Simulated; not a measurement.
Geometry relaxation, with input and output: C3H9AlO (part 1 of 2)

C3H9AlO, SMILES CO[CH](C)[AlH2], computed with RKS PBE-D4/def2-SVP.

The geometry: force-field start. Figures and captions count atoms from 1; the log counts them from 0 in places.

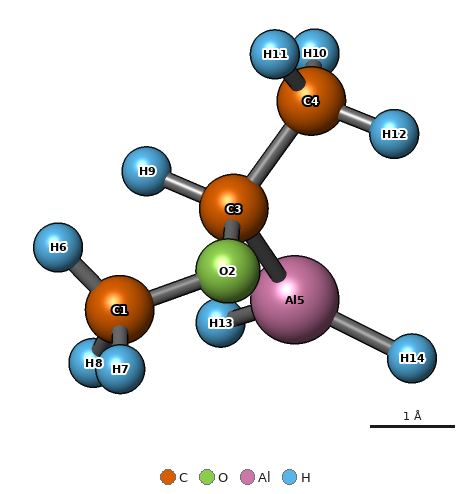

The input geometry (ball-and-stick view, seen at a tilt; atoms are numbered from 1 in the order of the input). Sticks mark near contacts. Bond lengths as drawn: Al–C 2.00 Å, Al–H 1.57 to 1.62 Å, C–C 1.60 Å, C–H 1.05 to 1.18 Å and C–O 1.39 to 1.40 Å.

### Input file
```yaml
crystal:
  periodic: [false, false, false]
  atoms:
    - {symbol: C, position_ang: [-1.448600, -0.619400, 1.297500]}
    - {symbol: O, position_ang: [-0.796700, -0.821900, 0.086800]}
    - {symbol: C, position_ang: [0.321400, 0.009300, -0.006900]}
    - {symbol: C, position_ang: [1.552300, -0.764900, -0.666200]}
    - {symbol: Al, position_ang: [-0.069800, 1.637700, -1.101700]}
    - {symbol: H, position_ang: [-0.899800, -0.882000, 2.165200]}
    - {symbol: H, position_ang: [-2.405800, -1.168200, 1.278900]}
    - {symbol: H, position_ang: [-1.741100, 0.514800, 1.373300]}
    - {symbol: H, position_ang: [0.734300, 0.365100, 1.043900]}
    - {symbol: H, position_ang: [2.394600, -0.147800, -0.720800]}
    - {symbol: H, position_ang: [1.712000, -1.671100, -0.032000]}
    - {symbol: H, position_ang: [1.190800, -1.102000, -1.660200]}
    - {symbol: H, position_ang: [0.046300, 3.122800, -0.456100]}
    - {symbol: H, position_ang: [-0.602900, 1.498400, -2.572800]}
basis:
  gaussian: {orbitals: def2-SVP}
hamiltonian: {xc: pbe, dispersion: d4}
relax: {f_tol: 0.03, max_steps: 200}
```

Machine: 4 threads of INTEL XEON PLATINUM @ 2.30GHz, 23 GiB of memory available, shared host.

Command:
```bash
dft run in.yaml --threads 4 --pin off --events-out ev --progress --plain --max-ram 10444MiB
```

### Output
```
Functional definition: PBE
  name "PBE"
  cite "Perdew, Burke & Ernzerhof, Phys. Rev. Lett. 77, 3865 (1996) doi:10.1103/PhysRevLett.77.3865"
  parent pbe
  parameter kappa = 0.804
  parameter beta = 0.06672455060314922
  exchange = pbe_x(kappa = kappa, mu = beta*pi^2/3)
  correlation = pbe_c(beta = beta)
1332 factors; their error is unknown
mean field evaluation 1: about -11872.6125 eV, gradient 6.4e1 eV
mean field evaluation 2: about -11817.5889 eV, gradient 1.4e2 eV
mean field evaluation 4: about -11883.1737 eV, gradient 7.4e0 eV
mean field evaluation 8: about -11883.4014 eV, gradient 7.5e-2 eV
mean field evaluation 16: about -11883.3400 eV, gradient 1.2e-4 eV
mean field -11883.34002392 eV, -436.7046910618 hartree, gradient 1.8e-5 eV, S^2 0.000000; 0 other end points of the search recorded, 0 dependent functions left out
the calculation of the forces begins
reference -11883.34006697 eV, -436.7046926439 hartree; 24, 24 occupied and 95, 95 virtual orbitals, 1332 factors
relax step   1: F+E_penalty+E_count = -11883.60157491 eV  Δ(F+E_penalty+E_count) = +0.000e0 eV  max|allowed force component| = 3.819e0 eV/Å  Δτ_max = 0.0000 Å  (29 SCF iters, accepted)
these checks for a lower state are left out or cut short: starts, cluster_reference, orbital_swaps, neighbouring_geometries, increment
1332 factors; their error is unknown
mean field -11883.71442498 eV, -436.7184500471 hartree, gradient 1.7e-5 eV, S^2 0.000000; 0 other end points of the search recorded, 0 dependent functions left out
[... from here on the field's lines of each further geometry are left out, up to the last ...]
relax step   2: F+E_penalty+E_count = -11883.97414285 eV  Δ(F+E_penalty+E_count) = -3.726e-1 eV  max|allowed force component| = 1.523e0 eV/Å  Δτ_max = 0.0866 Å  (30 SCF iters, accepted)
relax step   3: F+E_penalty+E_count = -11884.05055562 eV  Δ(F+E_penalty+E_count) = -7.641e-2 eV  max|allowed force component| = 2.448e-1 eV/Å  Δτ_max = 0.1000 Å  (29 SCF iters, accepted)
relax step   4: F+E_penalty+E_count = -11884.06118964 eV  Δ(F+E_penalty+E_count) = -1.063e-2 eV  max|allowed force component| = 1.190e-1 eV/Å  Δτ_max = 0.0578 Å  (30 SCF iters, accepted)
relax step   5: F+E_penalty+E_count = -11884.06878103 eV  Δ(F+E_penalty+E_count) = -7.591e-3 eV  max|allowed force component| = 7.349e-2 eV/Å  Δτ_max = 0.0885 Å  (29 SCF iters, accepted)
relax step   6: F+E_penalty+E_count = -11884.07309167 eV  Δ(F+E_penalty+E_count) = -4.311e-3 eV  max|allowed force component| = 7.957e-2 eV/Å  Δτ_max = 0.0872 Å  (30 SCF iters, accepted)
relax step   7: F+E_penalty+E_count = -11884.07648061 eV  Δ(F+E_penalty+E_count) = -3.389e-3 eV  max|allowed force component| = 1.400e-1 eV/Å  Δτ_max = 0.1009 Å  (30 SCF iters, accepted)
relax step   8: F+E_penalty+E_count = -11884.08021562 eV  Δ(F+E_penalty+E_count) = -3.735e-3 eV  max|allowed force component| = 1.864e-1 eV/Å  Δτ_max = 0.1024 Å  (30 SCF iters, accepted)
relax step   9: F+E_penalty+E_count = -11884.07790683 eV  Δ(F+E_penalty+E_count) = +2.309e-3 eV  max|allowed force component| = 5.646e-1 eV/Å  Δτ_max = 0.1884 Å  (29 SCF iters, rejected (line search))
relax step  10: F+E_penalty+E_count = -11884.08604187 eV  Δ(F+E_penalty+E_count) = -5.826e-3 eV  max|allowed force component| = 1.978e-1 eV/Å  Δτ_max = 0.0942 Å  (29 SCF iters, accepted)
relax step  11: F+E_penalty+E_count = -11884.09262390 eV  Δ(F+E_penalty+E_count) = -6.582e-3 eV  max|allowed force component| = 1.894e-1 eV/Å  Δτ_max = 0.0971 Å  (30 SCF iters, accepted)
relax step  12: F+E_penalty+E_count = -11884.10300962 eV  Δ(F+E_penalty+E_count) = -1.039e-2 eV  max|allowed force component| = 1.915e-1 eV/Å  Δτ_max = 0.1500 Å  (28 SCF iters, accepted)
relax step  13: F+E_penalty+E_count = -11884.10276761 eV  Δ(F+E_penalty+E_count) = +2.420e-4 eV  max|allowed force component| = 1.373e-1 eV/Å  Δτ_max = 0.1170 Å  (29 SCF iters, rejected (line search))
relax step  14: F+E_penalty+E_count = -11884.10652070 eV  Δ(F+E_penalty+E_count) = -3.511e-3 eV  max|allowed force component| = 4.393e-2 eV/Å  Δτ_max = 0.0576 Å  (30 SCF iters, accepted)
relax step  15: F+E_penalty+E_count = -11884.10851097 eV  Δ(F+E_penalty+E_count) = -1.990e-3 eV  max|allowed force component| = 3.081e-2 eV/Å  Δτ_max = 0.1000 Å  (29 SCF iters, accepted)
relax step  16: F+E_penalty+E_count = -11884.10986449 eV  Δ(F+E_penalty+E_count) = -1.354e-3 eV  max|allowed force component| = 9.283e-2 eV/Å  Δτ_max = 0.1463 Å  (30 SCF iters, accepted)
relax step  17: F+E_penalty+E_count = -11884.11075372 eV  Δ(F+E_penalty+E_count) = -8.892e-4 eV  max|allowed force component| = 6.674e-2 eV/Å  Δτ_max = 0.0537 Å  (31 SCF iters, accepted)
relax step  18: F+E_penalty+E_count = -11884.11175535 eV  Δ(F+E_penalty+E_count) = -1.002e-3 eV  max|allowed force component| = 9.463e-2 eV/Å  Δτ_max = 0.1679 Å  (29 SCF iters, accepted)
relax step  19: F+E_penalty+E_count = -11884.11351844 eV  Δ(F+E_penalty+E_count) = -1.763e-3 eV  max|allowed force component| = 1.030e-1 eV/Å  Δτ_max = 0.0861 Å  (31 SCF iters, accepted)
relax step  20: F+E_penalty+E_count = -11884.11430249 eV  Δ(F+E_penalty+E_count) = -7.840e-4 eV  max|allowed force component| = 5.294e-2 eV/Å  Δτ_max = 0.0215 Å  (31 SCF iters, accepted)
relax step  21: F+E_penalty+E_count = -11884.11428804 eV  Δ(F+E_penalty+E_count) = +1.445e-5 eV  max|allowed force component| = 5.482e-2 eV/Å  Δτ_max = 0.0103 Å  (32 SCF iters, rejected (line search))
relax step  22: F+E_penalty+E_count = -11884.11460100 eV  Δ(F+E_penalty+E_count) = -2.985e-4 eV  max|allowed force component| = 1.807e-2 eV/Å  Δτ_max = 0.0050 Å  (23 SCF iters, accepted)
relax step  23: F+E_penalty+E_count = -11884.11530671 eV  Δ(F+E_penalty+E_count) = -7.057e-4 eV  max|allowed force component| = 1.846e-2 eV/Å  Δτ_max = 0.0979 Å  (30 SCF iters, accepted)
relax step  24: F+E_penalty+E_count = -11884.11543422 eV  Δ(F+E_penalty+E_count) = -1.275e-4 eV  max|allowed force component| = 6.669e-2 eV/Å  Δτ_max = 0.1377 Å  (29 SCF iters, accepted)
the calculation of the forces begins
reference -11883.85072945 eV, -436.7234591441 hartree; 24, 24 occupied and 95, 95 virtual orbitals, 1332 factors
relax step  25: F+E_penalty+E_count = -11884.11579129 eV  Δ(F+E_penalty+E_count) = -3.571e-4 eV  max|allowed force component| = 2.644e-2 eV/Å  Δτ_max = 0.0271 Å  (30 SCF iters, accepted)
1332 factors; their error is unknown
mean field evaluation 192: about -11883.8416 eV, gradient 4.9e0 eV
```

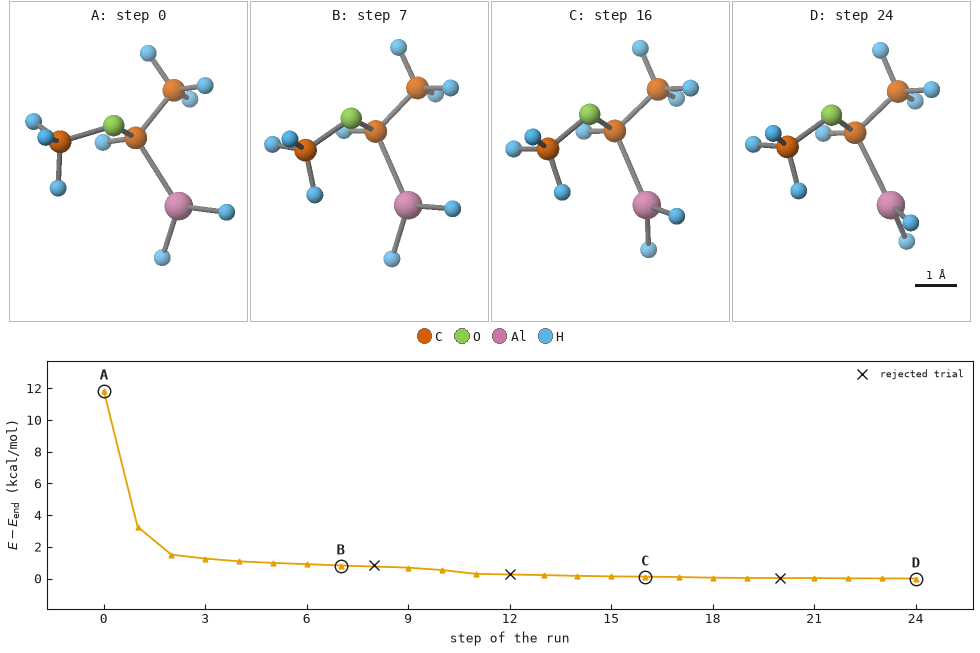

Frames of the relaxation (ball-and-stick view, seen at a tilt) above the curves, on which the letters mark them (the first geometry is step 0 here and step 1 in the log).

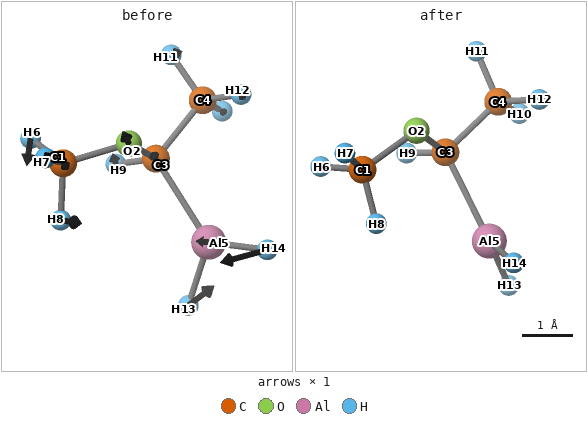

Before (left) and after (right) the relaxation, at one scale (ball-and-stick view, seen at a tilt). The black arrows give the displacements, at true length. After 24 geometry steps the energy has fallen by 11.9 kcal/mol. The largest force component goes from 3.8 to 0.026 eV/Å. The line search rejected the trial steps at points 8, 12, 20 (counted from 0) and went back. H14 moves most after the best rigid fit: 1.09 Å. By element the largest moves are H 1.09 Å, O 0.34 Å, Al 0.27 Å, C 0.23 Å. Among the contacts that change: C3–C4 1.597 → 1.531 Å, C4–H10 1.046 → 1.110 Å, C3–H9 1.184 → 1.121 Å, C1–H6 1.060 → 1.119 Å. Among the angles that change: C3–C4–H12 105.4° → 112.2°, H10–C4–H11 113.1° → 107.8°, C3–C4–H11 105.6° → 110.6°. (Atoms are counted from 1 in the order of the input.)

```
mean field -11883.85068609 eV, -436.7234575504 hartree, gradient 1.6e-5 eV, S^2 0.000000; 1 other end points of the search recorded, 0 dependent functions left out
the calculation of the forces begins
reference -11883.85072945 eV, -436.7234591441 hartree; 24, 24 occupied and 95, 95 virtual orbitals, 1332 factors
Total energy: -11884.11583465 eV, -436.7332015805 hartree
Atom 0 at    -1.585710    -0.550768     1.136197 Å, force     0.012007     0.002367    -0.012387 eV/Å
Atom 1 at    -0.581603    -1.001549     0.273696 Å, force    -0.024052    -0.001374     0.003984 eV/Å
Atom 2 at     0.483973    -0.052156     0.141092 Å, force    -0.000343     0.004343     0.001816 eV/Å
Atom 3 at     1.595462    -0.710597    -0.680845 Å, force    -0.004891     0.000828    -0.000351 eV/Å
Atom 4 at    -0.144354     1.595367    -0.836129 Å, force    -0.003321     0.000827    -0.026435 eV/Å
Atom 5 at    -1.222835    -0.416624     2.186192 Å, force     0.000089     0.000187     0.005478 eV/Å
Atom 6 at    -2.412327    -1.288272     1.133556 Å, force     0.001344    -0.004788    -0.002200 eV/Å
Atom 7 at    -2.008204     0.441600     0.806729 Å, force     0.005707    -0.002327    -0.001222 eV/Å
Atom 8 at     0.895698     0.189903     1.155478 Å, force     0.006712     0.001778     0.008057 eV/Å
Atom 9 at     2.487210    -0.052925    -0.739664 Å, force     0.004179     0.000512    -0.002284 eV/Å
Atom 10 at     1.910824    -1.669350    -0.215176 Å, force    -0.000231     0.000976     0.002862 eV/Å
Atom 11 at     1.267932    -0.949892    -1.715501 Å, force     0.000200     0.001279     0.001745 eV/Å
Atom 12 at     0.705297     2.960971    -0.791035 Å, force    -0.006698    -0.008348     0.004643 eV/Å
Atom 13 at    -1.404363     1.475093    -1.825689 Å, force     0.009298     0.003740     0.016294 eV/Å
Dipole moment:     0.040285     0.023319     0.213750 e Å
```

### Trajectory as extended XYZ (Å, eV, eV/Å), 15 of the 25 frames kept, from step=1 to step=25
```
14
Properties=species:S:1:pos:R:3:forces:R:3 step=1 energy=-11883.60158
C    -1.4486   -0.6194    1.2975   -2.2771   2.1721  -1.4439
O    -0.7967   -0.8219    0.0868    0.0490  -0.8374   0.1431
C     0.3214    0.0093   -0.0069    2.9198   0.9804   0.4407
C     1.5523   -0.7649   -0.6662   -3.8194  -1.2875   0.8382
Al   -0.0698    1.6377   -1.1017   -0.1890   0.4160   0.5536
H    -0.8998   -0.8820    2.1652    1.2178  -0.5052   1.4989
H    -2.4058   -1.1682    1.2789   -0.0932  -0.2171   0.0239
H    -1.7411    0.5148    1.3733    0.2554  -1.2147   0.2746
H     0.7343    0.3651    1.0439   -0.7972  -0.6273  -1.2054
H     2.3946   -0.1478   -0.7208    1.9915   1.2453  -0.1836
H     1.7120   -1.6711   -0.0320    0.3242   0.1552  -0.2784
H     1.1908   -1.1020   -1.6602    0.4366  -0.0756  -0.0994
H     0.0463    3.1228   -0.4561    0.0682  -0.1072  -0.1183
H    -0.6029    1.4984   -2.5728   -0.0867  -0.0970  -0.4438
14
Properties=species:S:1:pos:R:3:forces:R:3 step=3 energy=-11884.05056
C    -1.5222   -0.5619    1.2861    0.1583  -0.1295   0.0645
O    -0.7320   -0.8320    0.1529   -0.2448  -0.0829   0.0295
C     0.4183    0.0186    0.0288    0.1499   0.2108  -0.0909
C     1.5148   -0.7686   -0.6823    0.0578  -0.0745  -0.0519
Al   -0.0787    1.6580   -1.0407   -0.0699  -0.0146   0.0158
H    -0.9509   -0.7318    2.2394   -0.1261   0.0160  -0.1189
H    -2.3984   -1.2457    1.2622    0.1091   0.0722   0.0122
H    -1.9023    0.4910    1.3224   -0.0216   0.0384  -0.0613
H     0.7955    0.2823    1.0439    0.0065   0.0421   0.1359
H     2.4504   -0.1681   -0.7679   -0.1111  -0.0724   0.0068
H     1.7508   -1.6957   -0.1159    0.0441  -0.0205  -0.0329
H     1.2037   -1.0766   -1.7037    0.0274   0.0198   0.0210
H     0.0678    3.1499   -0.4556   -0.0101   0.0164  -0.0187
H    -0.6297    1.4515   -2.5407    0.0305  -0.0214   0.0888
14
Properties=species:S:1:pos:R:3:forces:R:3 step=4 energy=-11884.06119
C    -1.5226   -0.5457    1.2725    0.1190  -0.0892   0.0373
O    -0.7206   -0.8354    0.1556   -0.0947  -0.0107   0.0271
C     0.4380    0.0152    0.0390    0.0568   0.0548  -0.0601
C     1.5202   -0.7795   -0.6881    0.1083   0.0250  -0.0335
Al   -0.0917    1.6577   -1.0076   -0.0045  -0.0370  -0.0138
H    -0.9642   -0.6813    2.2366   -0.0716   0.0294  -0.0811
H    -2.3837   -1.2436    1.2598    0.0039   0.0262   0.0087
H    -1.9217    0.5012    1.2689   -0.0215   0.0417  -0.0190
H     0.8124    0.2696    1.0595    0.0222  -0.0117   0.0772
H     2.4584   -0.1860   -0.7745   -0.0640  -0.0407   0.0061
H     1.7623   -1.7169   -0.1408   -0.0170   0.0049  -0.0037
H     1.2046   -1.0679   -1.7129   -0.0150   0.0112   0.0127
H     0.0418    3.1579   -0.4414   -0.0190   0.0023   0.0037
H    -0.6461    1.4255   -2.4978   -0.0031  -0.0065   0.0384
```

Time and hardware: the run behind this (14 atoms in its input) took 19 s of wall time on 4 threads of Intel Xeon Platinum 8581C. The machine was shared, and the program was a development build.
